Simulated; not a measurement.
## Energy of BN along a strain of the cell

System: BN (R3m, 2 atoms in the cell).
Method: DFT PBE+D3(BJ), scalar-relativistic, plane waves, PAW, PAW set soft_1, no spin polarisation.

The 7 runs differ only in the geometry, by a strain of the cell at fixed fractional positions. Against run 4, the strain is εzz = η. The structure derives from a Materials Project entry.

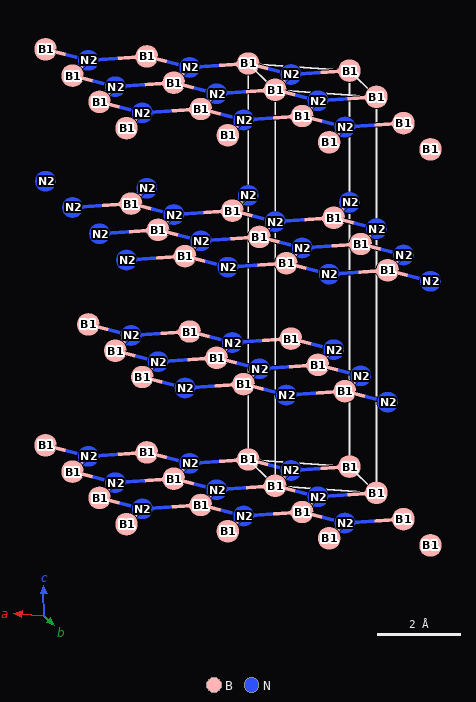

Figure 1. The structure of run 4 (ball-and-stick view of the cell 3 times as large as that of the calculation, set on its symmetry axes, repeated 3 × 3 × 1, seen at an oblique angle; atoms are numbered from 1 in the order of the input).

**Input of run 4**
```yaml
crystal:
  lattice:
    - [1.26535, 0.7305501631, 3.2955578494]
    - [-1.26535, 0.7305501631, 3.2955578494]
    - [0.0, -1.4611003263, 3.2955578494]
  atoms:
    - { symbol: B, position: [0.9996948958, 0.9996948958, 0.9996948958] }
    - { symbol: "N", position: [0.3327381042, 0.3327381042, 0.3327381042] }
basis:
  ecutwfc: 520.0
kpoints:
  mp_grid: { grid: [12, 12, 12] }
hamiltonian:
  xc: pbe
  pseudopotentials: { kind: paw, paw: { folder: soft_1 } }
  dispersion: d3bj
scf:
  occupations: { method: gaussian, width: 0.05 }
output:
  forces: true
  stress: true
  eigenvalues: true
```

Command:
```bash
dft run input.yaml --threads 1 --pin off --max-ram 2048MiB --backend cpu --events-out ev --progress --plain --runs-dir out
```

Lattice vectors (Å) and fractional positions of run 4:
```
   1.265350    0.730550    3.295558
  -1.265350    0.730550    3.295558
   0.000000   -1.461100    3.295558
B   0.999695  0.999695  0.999695
N   0.332738  0.332738  0.332738
```

Run 6 differs from it as follows:
```diff
-    - [1.26535, 0.7305501631, 3.2955578494]
-    - [-1.26535, 0.7305501631, 3.2955578494]
-    - [0.0, -1.4611003263, 3.2955578494]
+    - [1.26535, 0.7305501631, 3.4933]
+    - [-1.26535, 0.7305501631, 3.4933]
+    - [0.0, -1.4611003263, 3.4933]
```

**Results, with one run withheld**

| run | strain parameter η (%) | free energy per atom, from the lowest run given (meV) | pressure (GPa) | gap on the mesh (eV) |
| --- | --- | --- | --- | --- |
| 1 | −8.9997 | 10.27 | −6.18 | 3.86 |
| 2 | −5.9997 | 4.07 | −6.60 | 3.97 |
| 3 | −2.9997 | 0.95 | −6.82 | 4.08 |
| 4 | 0.0000 | 0.00 | −6.90 | 4.18 |
| 5 | 3.0003 | 0.56 | −6.88 | 4.23 |
| 6 | 6.0003 | ? | ? | ? |
| 7 | 9.0003 | 4.33 | −6.67 | 4.33 |

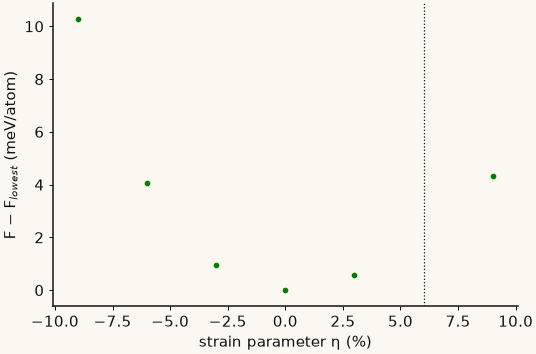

Figure 2. Free energy per atom of the runs given; the dotted line marks run 6.

Estimate the energy of run 6 from the others.

A cubic polynomial in the coordinate, fitted to the 6 runs given, misses them by at most 0.07 meV per atom. With x = η + 0.9998, it reads F = 0.058133 − 0.20865 x + 0.10217 x² − 0.0038661 x³ (meV per atom). At run 6 it gives 2.28 meV per atom, and the run itself gives 2.13. The fit has its minimum at η = 0.0885 %. The gap on the mesh goes, without turning, from 3.86 eV in run 1 to 4.33 eV in run 7; run 6 has 4.28 eV. These are gaps of this functional on this mesh, which can miss the band edges; they aren't the measured gap.

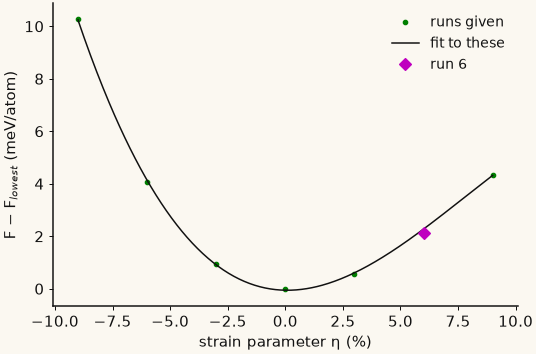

Figure 3. The fit and the withheld run.

**Output, shortened to warnings, some set-up lines, iterations and results (run 6)**
```
Basis set: ecut = 520 eV, 517 PW (Γ), FFT grids on a1−a3, a2−a3, a3, exchange–correlation on 40×40×60 points (8 copies of the dense FFT grid, shifted against one another)
Symmetry: 6 space group operations
k-points: 189 of 1728 (time reversal used)
Initial density: superposition of atomic densities (chi_scale 0.1, normalization cell, long waves kept (reshape's long-wave potential 0.01 eV rms))
[...]
SCF iter   1: F=—  HF=-543.941433 eV  |F-HF|=—  |Δ(HF+E_count)|=         —  Δρ=1.37e-1  dr2=3.65e0  ethr=3.10e-3  ⟨swp⟩=4.4  Hψ=10253  notcnv=0
SCF iter   2: F=—  HF=-542.814894 eV  |F-HF|=—  |Δ(HF+E_count)|=    1.13e0  Δρ=6.86e-2  dr2=5.05e-1  ethr=3.10e-3  ⟨swp⟩=3.0  Hψ=5150  notcnv=0
SCF iter   3: F=—  HF=-542.687687 eV  |F-HF|=—  |Δ(HF+E_count)|=   1.27e-1  Δρ=2.28e-2  dr2=5.87e-2  ethr=3.10e-3  ⟨swp⟩=2.3  Hψ=3408  notcnv=0
SCF iter   4: F=—  HF=-542.680509 eV  |F-HF|=—  |Δ(HF+E_count)|=   7.18e-3  Δρ=7.41e-3  dr2=5.75e-3  ethr=7.34e-4  ⟨swp⟩=2.1  Hψ=2849  notcnv=0
SCF iter   5: F=—  HF=-542.680580 eV  |F-HF|=—  |Δ(HF+E_count)|=   7.13e-5  Δρ=1.00e-3  dr2=9.33e-5  ethr=7.18e-5  ⟨swp⟩=2.7  Hψ=2809  notcnv=0
SCF iter   6: F=—  HF=-542.680612 eV  |F-HF|=—  |Δ(HF+E_count)|=   3.19e-5  Δρ=1.03e-4  dr2=1.29e-6  ethr=1.17e-6  ⟨swp⟩=2.0  Hψ=2268  notcnv=0
SCF iter   7: F=-542.680612 eV  HF=-542.680612 eV  |F-HF|=6.34e-10  |Δ(HF+E_count)|=   3.04e-7  Δρ=9.28e-6  dr2=1.11e-8  ethr=1.25e-9  ⟨swp⟩=6.6  Hψ=8448  notcnv=0
SCF 1 converged in 7 iterations: F = -542.680612 eV  dr2 = 1.11e-8
SCF converged after 7 iterations
Free energy (F): -542.680612 eV
Harris-Foulkes:  -542.680612 eV  (|F-HF|=6.34e-10)
Internal energy: -542.680612 eV  (E = F + TS)
E sigma→0 (E₀):  -542.680612 eV
Fermi energy:    6.166926 eV
--- Per-component energies (eV) ---
  E_band       = -24.056931
  E_kinetic    = 179.733171
  E_local      = -352.538914  (includes V_loc(G=0)·N_el)
  E_nonlocal   = 42.957514
  E_hartree    = 121.131754
  E_xc         = -91.559959
  E_vxc        = -112.891801  (∫ρ·V_xc dr)
  E_paw        = -206.854529  (= ΣΔE_a)
  E_vpaw       = -23.580890  (= ΣTr[D̂ρ^β])
  E_aug_tail   = -0.000026  (compensation charges beyond the density's cutoff)
  E_ewald      = -235.289843
  E_disp       = -0.259780  (pairwise vdW)
  E_smearing   = -0.000000  (= −TS)
  E_closure    = 0.000000  (closes the sum)
  Σ components = -542.680612   (vs F -542.680612, Δ=0.00e0)
--- Forces (eV/Å), atoms counted from 1 ---
  atom   1  B      0.00000000     0.00000000    -0.01951936
  atom   2  N      0.00000000    -0.00000000     0.01940724
  max |Σ_I F_I| component: 1.12e-4 eV/Å
--- Stress (GPa, compression-positive) ---
       -9.631117       0.000000      -0.000000
        0.000000      -9.631117      -0.000000
       -0.000000      -0.000000      -1.131855
  P = ⅓ Tr σ = -6.7980 GPa (-67.980 kbar)
```

Timing: 7 timed runs behind this (PBE+D3(BJ) single point; inputs of 2 atoms) took 3.3 to 4.6 s of wall time each (median 3.7 s), on one thread of Intel Xeon Platinum 8375C (Ice Lake). The hosts were shared, so the times are rough. The program was a development build.
